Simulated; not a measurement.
**BSiH5S2: molecular dynamics (part 1 of 2)**

BSiH5S2, computed with RKS revPBE/def2-SVP.

The geometry comes from this level: PBE0-D4/def2-TZVP. Figures and captions count atoms from 1; the log counts them from 0 in places.

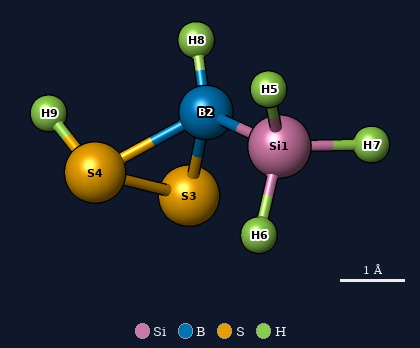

Figure 1. The structure as given in the input (ball-and-stick view, seen at a tilt; atoms are numbered from 1 in the order of the input).

**The input**
```yaml
crystal:
  periodic: [false, false, false]
  atoms:
    - {symbol: Si, position_ang: [0.397717, 0.595718, -1.256648]}
    - {symbol: B, position_ang: [-0.168274, -0.662911, 0.201510]}
    - {symbol: S, position_ang: [1.075846, -0.963279, 1.609461]}
    - {symbol: S, position_ang: [-0.516759, 0.287017, 1.898850]}
    - {symbol: H, position_ang: [-0.747960, 1.083482, -2.077881]}
    - {symbol: H, position_ang: [1.081852, 1.790946, -0.680940]}
    - {symbol: H, position_ang: [1.358469, -0.071479, -2.181111]}
    - {symbol: H, position_ang: [-0.978353, -1.529075, 0.045031]}
    - {symbol: H, position_ang: [-1.414039, -0.576819, 2.424626]}
basis:
  gaussian: {orbitals: def2-SVP}
hamiltonian: {xc: {name: revPBE}}
md: {timestep: 2 fs, n_steps: 50, ensemble: nvt_nose_hoover, temperature: 1000, initial_velocities: maxwell_boltzmann, seed: 912}
```

Machine: 2 threads of Arm Neoverse N1, 23 GiB of memory available, shared host.

Run as:
```bash
dft run in.yaml --threads 2 --pin off --events-out ev --progress --plain --max-ram 4352MiB
```

**The program's output**
```
Functional definition: revPBE
  name "revPBE"
  cite "Zhang & Yang, Phys. Rev. Lett. 80, 890 (1998) doi:10.1103/PhysRevLett.80.890"
  cite "Perdew, Burke & Ernzerhof, Phys. Rev. Lett. 77, 3865 (1996) doi:10.1103/PhysRevLett.77.3865"
  parameter kappa = 1.245
  parameter beta = 0.06672455060314922
  exchange = pbe_x(kappa = kappa, mu = beta*pi^2/3)
  correlation = pbe_c(beta = beta)
1050 factors; their error is unknown
mean field evaluation 1: about -30285.9820 eV, gradient 3.5e1 eV
mean field evaluation 2: about -30258.8849 eV, gradient 8.4e1 eV
mean field evaluation 4: about -30290.1654 eV, gradient 7.6e0 eV
mean field evaluation 8: about -30290.3493 eV, gradient 1.6e-1 eV
mean field evaluation 16: about -30290.2754 eV, gradient 9.4e-5 eV
mean field -30290.27541499 eV, -1113.1470900147 hartree, gradient 3.1e-5 eV, S^2 0.000000; 0 other end points of the search recorded, 0 dependent functions left out
the calculation of the forces begins
reference -30290.27545720 eV, -1113.1470915659 hartree; 28, 28 occupied and 65, 65 virtual orbitals, 1050 factors
md step     0: t =     0.00 fs  T =  1000.0 K  F+E_penalty+E_count = -30290.27541499 eV  E_kin = 0.904820 eV  conserved = -30289.37059500 eV  (28 SCF iters)
these checks for a lower state are left out or cut short: starts, cluster_reference, orbital_swaps, neighbouring_geometries, increment
1050 factors; their error is unknown
mean field -30289.94752905 eV, -1113.1350404289 hartree, gradient 1.0e-5 eV, S^2 0.000000; 0 other end points of the search recorded, 0 dependent functions left out
the calculation of the forces begins
reference -30289.94757089 eV, -1113.1350419665 hartree; 28, 28 occupied and 65, 65 virtual orbitals, 1050 factors
md step     1: t =     2.00 fs  T =   702.7 K  F+E_penalty+E_count = -30289.94752905 eV  E_kin = 0.635825 eV  conserved = -30289.31172270 eV  (29 SCF iters)
[... from here on the SCF iterations and repeated set-up lines of each step are left out, up to the last step ...]
md step     2: t =     4.00 fs  T =   630.5 K  F+E_penalty+E_count = -30289.89307000 eV  E_kin = 0.570462 eV  conserved = -30289.32277284 eV  (29 SCF iters)
md step     3: t =     6.00 fs  T =   756.0 K  F+E_penalty+E_count = -30290.03811126 eV  E_kin = 0.684009 eV  conserved = -30289.35459729 eV  (29 SCF iters)
md step     4: t =     8.00 fs  T =   609.1 K  F+E_penalty+E_count = -30289.87756962 eV  E_kin = 0.551110 eV  conserved = -30289.32741043 eV  (28 SCF iters)
md step     5: t =    10.00 fs  T =   447.3 K  F+E_penalty+E_count = -30289.72204149 eV  E_kin = 0.404720 eV  conserved = -30289.31877187 eV  (29 SCF iters)
md step     6: t =    12.00 fs  T =   464.4 K  F+E_penalty+E_count = -30289.73744557 eV  E_kin = 0.420211 eV  conserved = -30289.31929948 eV  (29 SCF iters)
md step     7: t =    14.00 fs  T =   640.7 K  F+E_penalty+E_count = -30289.91127522 eV  E_kin = 0.579743 eV  conserved = -30289.33455541 eV  (28 SCF iters)
md step     8: t =    16.00 fs  T =   732.1 K  F+E_penalty+E_count = -30290.01719178 eV  E_kin = 0.662411 eV  conserved = -30289.35917677 eV  (29 SCF iters)
md step     9: t =    18.00 fs  T =   565.1 K  F+E_penalty+E_count = -30289.81560665 eV  E_kin = 0.511338 eV  conserved = -30289.31009869 eV  (29 SCF iters)
md step    10: t =    20.00 fs  T =   595.8 K  F+E_penalty+E_count = -30289.86686286 eV  E_kin = 0.539084 eV  conserved = -30289.33507566 eV  (30 SCF iters)
md step    11: t =    22.00 fs  T =   688.1 K  F+E_penalty+E_count = -30289.95795768 eV  E_kin = 0.622593 eV  conserved = -30289.34447589 eV  (29 SCF iters)
md step    12: t =    24.00 fs  T =   582.0 K  F+E_penalty+E_count = -30289.84404619 eV  E_kin = 0.526626 eV  conserved = -30289.32848252 eV  (30 SCF iters)
md step    13: t =    26.00 fs  T =   437.7 K  F+E_penalty+E_count = -30289.70945365 eV  E_kin = 0.396010 eV  conserved = -30289.32623285 eV  (30 SCF iters)
md step    14: t =    28.00 fs  T =   412.3 K  F+E_penalty+E_count = -30289.66691650 eV  E_kin = 0.373034 eV  conserved = -30289.30829095 eV  (30 SCF iters)
md step    15: t =    30.00 fs  T =   621.0 K  F+E_penalty+E_count = -30289.89022736 eV  E_kin = 0.561893 eV  conserved = -30289.34494223 eV  (30 SCF iters)
md step    16: t =    32.00 fs  T =   644.1 K  F+E_penalty+E_count = -30289.91771353 eV  E_kin = 0.582818 eV  conserved = -30289.35438617 eV  (29 SCF iters)
md step    17: t =    34.00 fs  T =   466.4 K  F+E_penalty+E_count = -30289.69585962 eV  E_kin = 0.422033 eV  conserved = -30289.29600794 eV  (30 SCF iters)
md step    18: t =    36.00 fs  T =   618.0 K  F+E_penalty+E_count = -30289.87783385 eV  E_kin = 0.559217 eV  conserved = -30289.34364995 eV  (30 SCF iters)
md step    19: t =    38.00 fs  T =   710.8 K  F+E_penalty+E_count = -30289.96454448 eV  E_kin = 0.643143 eV  conserved = -30289.35013447 eV  (29 SCF iters)
md step    20: t =    40.00 fs  T =   505.4 K  F+E_penalty+E_count = -30289.74925096 eV  E_kin = 0.457279 eV  conserved = -30289.32424768 eV  (29 SCF iters)
md step    21: t =    42.00 fs  T =   337.2 K  F+E_penalty+E_count = -30289.58688726 eV  E_kin = 0.305095 eV  conserved = -30289.31668642 eV  (28 SCF iters)
md step    22: t =    44.00 fs  T =   388.6 K  F+E_penalty+E_count = -30289.63416827 eV  E_kin = 0.351621 eV  conserved = -30289.31989084 eV  (30 SCF iters)
md step    23: t =    46.00 fs  T =   537.4 K  F+E_penalty+E_count = -30289.79335879 eV  E_kin = 0.486206 eV  conserved = -30289.34784931 eV  (30 SCF iters)
md step    24: t =    48.00 fs  T =   430.9 K  F+E_penalty+E_count = -30289.69198315 eV  E_kin = 0.389874 eV  conserved = -30289.34649947 eV  (29 SCF iters)
md step    25: t =    50.00 fs  T =   280.3 K  F+E_penalty+E_count = -30289.49362350 eV  E_kin = 0.253601 eV  conserved = -30289.28728947 eV  (29 SCF iters)
md step    26: t =    52.00 fs  T =   540.8 K  F+E_penalty+E_count = -30289.79897545 eV  E_kin = 0.489310 eV  conserved = -30289.36050265 eV  (29 SCF iters)
md step    27: t =    54.00 fs  T =   612.3 K  F+E_penalty+E_count = -30289.83217855 eV  E_kin = 0.553992 eV  conserved = -30289.33426143 eV  (28 SCF iters)
md step    28: t =    56.00 fs  T =   494.6 K  F+E_penalty+E_count = -30289.71426328 eV  E_kin = 0.447518 eV  conserved = -30289.32804485 eV  (28 SCF iters)
md step    29: t =    58.00 fs  T =   399.6 K  F+E_penalty+E_count = -30289.60887520 eV  E_kin = 0.361531 eV  conserved = -30289.31305823 eV  (30 SCF iters)
md step    30: t =    60.00 fs  T =   494.7 K  F+E_penalty+E_count = -30289.69666386 eV  E_kin = 0.447576 eV  conserved = -30289.31944471 eV  (30 SCF iters)
md step    31: t =    62.00 fs  T =   670.5 K  F+E_penalty+E_count = -30289.87764541 eV  E_kin = 0.606709 eV  conserved = -30289.34759595 eV  (28 SCF iters)
md step    32: t =    64.00 fs  T =   538.2 K  F+E_penalty+E_count = -30289.75317074 eV  E_kin = 0.486952 eV  conserved = -30289.34961302 eV  (28 SCF iters)
md step    33: t =    66.00 fs  T =   276.5 K  F+E_penalty+E_count = -30289.44710274 eV  E_kin = 0.250154 eV  conserved = -30289.28504388 eV  (29 SCF iters)
md step    34: t =    68.00 fs  T =   460.8 K  F+E_penalty+E_count = -30289.67027764 eV  E_kin = 0.416935 eV  conserved = -30289.34591650 eV  (29 SCF iters)
md step    35: t =    70.00 fs  T =   556.7 K  F+E_penalty+E_count = -30289.74778651 eV  E_kin = 0.503743 eV  conserved = -30289.34302706 eV  (28 SCF iters)
md step    36: t =    72.00 fs  T =   372.2 K  F+E_penalty+E_count = -30289.54627596 eV  E_kin = 0.336788 eV  conserved = -30289.31450628 eV  (28 SCF iters)
md step    37: t =    74.00 fs  T =   308.6 K  F+E_penalty+E_count = -30289.47208237 eV  E_kin = 0.279209 eV  conserved = -30289.30248661 eV  (29 SCF iters)
md step    38: t =    76.00 fs  T =   535.7 K  F+E_penalty+E_count = -30289.69479831 eV  E_kin = 0.484691 eV  conserved = -30289.32565112 eV  (29 SCF iters)
md step    39: t =    78.00 fs  T =   713.1 K  F+E_penalty+E_count = -30289.87543875 eV  E_kin = 0.645230 eV  conserved = -30289.35475602 eV  (28 SCF iters)
md step    40: t =    80.00 fs  T =   513.9 K  F+E_penalty+E_count = -30289.65568145 eV  E_kin = 0.464942 eV  conserved = -30289.32429527 eV  (27 SCF iters)
md step    41: t =    82.00 fs  T =   435.2 K  F+E_penalty+E_count = -30289.54963608 eV  E_kin = 0.393791 eV  conserved = -30289.29653883 eV  (29 SCF iters)
md step    42: t =    84.00 fs  T =   664.0 K  F+E_penalty+E_count = -30289.80355794 eV  E_kin = 0.600758 eV  conserved = -30289.35197329 eV  (28 SCF iters)
md step    43: t =    86.00 fs  T =   609.1 K  F+E_penalty+E_count = -30289.71591636 eV  E_kin = 0.551117 eV  conserved = -30289.32395261 eV  (28 SCF iters)
md step    44: t =    88.00 fs  T =   446.2 K  F+E_penalty+E_count = -30289.53941485 eV  E_kin = 0.403749 eV  conserved = -30289.30322612 eV  (28 SCF iters)
md step    45: t =    90.00 fs  T =   501.1 K  F+E_penalty+E_count = -30289.58793707 eV  E_kin = 0.453380 eV  conserved = -30289.30981819 eV  (29 SCF iters)
md step    46: t =    92.00 fs  T =   710.2 K  F+E_penalty+E_count = -30289.78136197 eV  E_kin = 0.642602 eV  conserved = -30289.32402633 eV  (29 SCF iters)
md step    47: t =    94.00 fs  T =   819.9 K  F+E_penalty+E_count = -30289.89391967 eV  E_kin = 0.741820 eV  conserved = -30289.35009001 eV  (29 SCF iters)
md step    48: t =    96.00 fs  T =   591.6 K  F+E_penalty+E_count = -30289.63618212 eV  E_kin = 0.535260 eV  conserved = -30289.31068247 eV  (28 SCF iters)
md step    49: t =    98.00 fs  T =   573.3 K  F+E_penalty+E_count = -30289.60401540 eV  E_kin = 0.518707 eV  conserved = -30289.30484524 eV  (30 SCF iters)
these checks for a lower state are left out or cut short: starts, cluster_reference, orbital_swaps, neighbouring_geometries, increment
1050 factors; their error is unknown
mean field -30289.86639095 eV, -1113.1320586587 hartree, gradient 1.9e-5 eV, S^2 0.000000; 0 other end points of the search recorded, 0 dependent functions left out
the calculation of the forces begins
reference -30289.86643427 eV, -1113.1320602506 hartree; 28, 28 occupied and 65, 65 virtual orbitals, 1050 factors
1050 factors; their error is unknown
mean field evaluation 416: about -30289.9416 eV, gradient 8.6e-2 eV
mean field -30289.86639095 eV, -1113.1320586587 hartree, gradient 1.9e-5 eV, S^2 0.000000; 1 other end points of the search recorded, 0 dependent functions left out
the calculation of the forces begins
reference -30289.86643427 eV, -1113.1320602506 hartree; 28, 28 occupied and 65, 65 virtual orbitals, 1050 factors
md step    50: t =   100.00 fs  T =   831.2 K  F+E_penalty+E_count = -30289.86639095 eV  E_kin = 0.752079 eV  conserved = -30289.34569622 eV  (30 SCF iters)
```

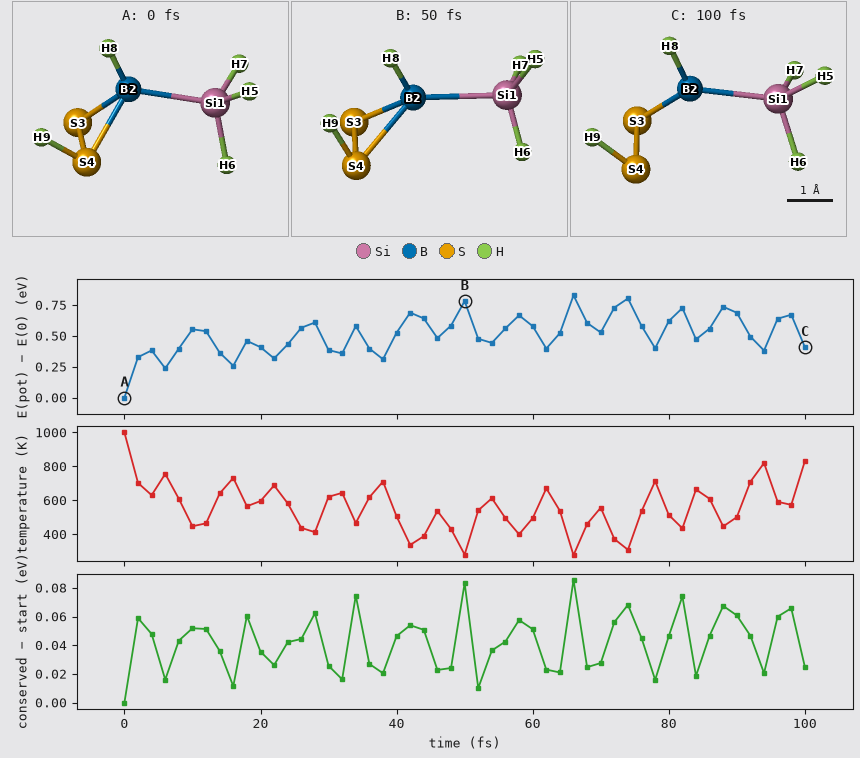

Figure 2. Frames of the molecular dynamics (ball-and-stick, seen at a tilt) above the curves, on which the letters mark them. The trajectory kept here has 51 frames over 100 fs. The temperature starts at 1000 K, ranges from 276 to 1000 K and averages 537 K over the second half. The potential energy ends 0.409 eV above its first value. The conserved quantity stays within 0.086 eV. After an unweighted best fit of the last frame on the first, the root-mean-square displacement is 0.25 Å.

```
Total energy: -30289.86643427 eV, -1113.1320602506 hartree
Atom 0 at     0.434135     0.592365    -1.405203 Å, force     0.570201     0.355571    -1.179033 eV/Å
Atom 1 at    -0.067464    -0.647787     0.115100 Å, force    -1.836523    -0.936672    -0.039612 eV/Å
Atom 2 at     1.097654    -1.000446     1.541058 Å, force    -0.576097     0.759290     0.537800 eV/Å
Atom 3 at    -0.615134     0.322149     2.147394 Å, force     1.427027    -0.506632    -1.066676 eV/Å
Atom 4 at    -0.525492     0.985911    -2.598518 Å, force     0.367052    -0.623953     0.838648 eV/Å
Atom 5 at     0.889040     1.953861    -0.969037 Å, force     0.124818     0.131664     0.267011 eV/Å
Atom 6 at     1.719080    -0.048387    -2.050094 Å, force    -0.736394     0.272130     0.259297 eV/Å
Atom 7 at    -1.022885    -1.517451    -0.063382 Å, force     1.052440     0.953498     0.241714 eV/Å
Atom 8 at    -1.420321    -0.680927     2.547032 Å, force    -0.392524    -0.404897     0.140851 eV/Å
Dipole moment:    -0.336455    -0.097096     0.493418 e Å
```

**Trajectory as extended XYZ (Å, eV, eV/Å), 22 of the 51 frames kept, from step=0 to step=50**
```
9
Properties=species:S:1:pos:R:3:forces:R:3 step=0 time_fs=0.0 energy=-30290.27542 temperature=1000.0
Si    0.3977    0.5957   -1.2566   -0.0398  -0.0792   0.0305
B    -0.1683   -0.6629    0.2015    0.0946   0.1180  -0.1776
S     1.0758   -0.9633    1.6095    1.0060  -0.6121   0.1275
S    -0.5168    0.2870    1.8988   -0.3839   0.9886   0.1961
H    -0.7480    1.0835   -2.0779   -0.2577   0.1313  -0.2161
H     1.0819    1.7909   -0.6809    0.1671   0.2910   0.1010
H     1.3585   -0.0715   -2.1811    0.2260  -0.1373  -0.2332
H    -0.9784   -1.5291    0.0450   -0.3481  -0.3698  -0.0968
H    -1.4140   -0.5768    2.4246   -0.4643  -0.3305   0.2686
9
Properties=species:S:1:pos:R:3:forces:R:3 step=2 time_fs=4.0 energy=-30289.89307 temperature=630.5
Si    0.4129    0.6090   -1.2751   -3.1639  -2.1061  -0.8763
B    -0.1518   -0.6277    0.2285    0.3819   0.6795  -0.6148
S     1.0689   -0.9712    1.6097    1.4493  -0.6069   0.3678
S    -0.5223    0.2820    1.9079   -1.2034  -0.0267   1.0161
H    -0.9437    0.9143   -2.1025    1.2889  -0.0329   0.5209
H     1.0376    1.7622   -0.8530    1.2528   2.5100   0.7801
H     1.3230   -0.1717   -2.1073    0.5772  -0.3402  -0.7022
H    -0.9580   -1.4568    0.0337   -0.7509  -0.8158  -0.2354
H    -1.3635   -0.6884    2.4913    0.1682   0.7392  -0.2563
9
Properties=species:S:1:pos:R:3:forces:R:3 step=5 time_fs=10.0 energy=-30289.72204 temperature=447.3
Si    0.4126    0.6153   -1.3097    1.2134   0.3837   0.2571
B    -0.1276   -0.5683    0.2495   -1.0751  -1.0074  -1.0793
S     1.0715   -0.9884    1.6134    1.2808  -0.4575   0.4540
S    -0.5402    0.2753    1.9303   -0.1049   0.9525   0.6083
H    -0.9035    0.6759   -2.0221    0.0106   0.5325  -0.4751
H     1.1628    2.1144   -0.9897   -1.0150  -1.8959  -0.5094
H     1.3664   -0.3459   -2.1308   -0.5027   0.8951   0.3575
H    -1.0212   -1.4580   -0.0207    0.8905   0.8492   0.1586
H    -1.2735   -0.6794    2.5342   -0.6976  -0.2522   0.2283
9
Properties=species:S:1:pos:R:3:forces:R:3 step=7 time_fs=14.0 energy=-30289.91127 temperature=640.7
Si    0.4171    0.6212   -1.3317    1.4593   0.2440   0.9525
B    -0.1278   -0.5432    0.2452    0.9307   0.8875  -0.1651
S     1.0811   -1.0027    1.6185    0.6750  -0.1601   0.3564
S    -0.5541    0.2750    1.9496    0.0972   0.4963   0.5741
H    -0.8332    0.6016   -2.0292   -1.2149   0.5476  -1.1092
H     1.0914    2.0661   -1.1618   -0.6121  -1.1902  -0.1610
H     1.3265   -0.3234   -2.1041    0.0728   0.3391  -0.0316
H    -0.9289   -1.3321   -0.0373   -1.0046  -1.0988  -0.3941
H    -1.3074   -0.6711    2.5795   -0.4035  -0.0653  -0.0221
```

The run behind this (9 atoms in its input) needed 2.1 min on 2 threads of Arm Neoverse N1. The machine was shared, so the time is rough. The program was a development build.
